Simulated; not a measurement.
# YbS: X-ray emission and the states behind it

YbS, cubic, space group Fm3̄m (No. 225), a = 5.677 Å. An LDA+U calculation by the program (a plane-wave cutoff of 420 eV and 8 × 8 × 8 k-points); the density of states was taken on 12 × 12 × 12 k-points. An effective U acts on Yb f (6 eV). Each emission line was made from the density of states around the emitting atom, broadened by 0.5 eV (Gaussian, full width), by the core hole's lifetime and by 0.08 eV more for each eV of depth, for the lifetime of the hole that is left in the band, without transition matrix elements; energies count from the valence-band top, not from the core level.

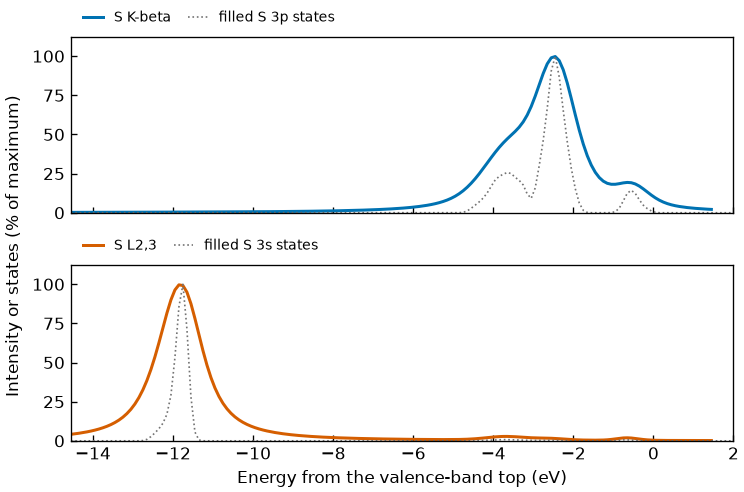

Maxima of at least 15 % of a line's height: S K-beta at −2.5 eV (100 %) and −0.6 eV (19 %); S L2,3 at −11.8 eV. Each line shows only some of the states around its own atom: S K-beta the p states of S; S L2,3 the s and d states of S (this run's projection holds S 3s alone).

The run (SCF, bands and DOS, LDA+U, spin-polarised, YbS, 2 atoms, k-mesh 8×8×8, cutoff 420 eV, dense mesh 12×12×12) took 20 s on 4 threads of AMD EPYC 7B13 (Zen 3), shared host.
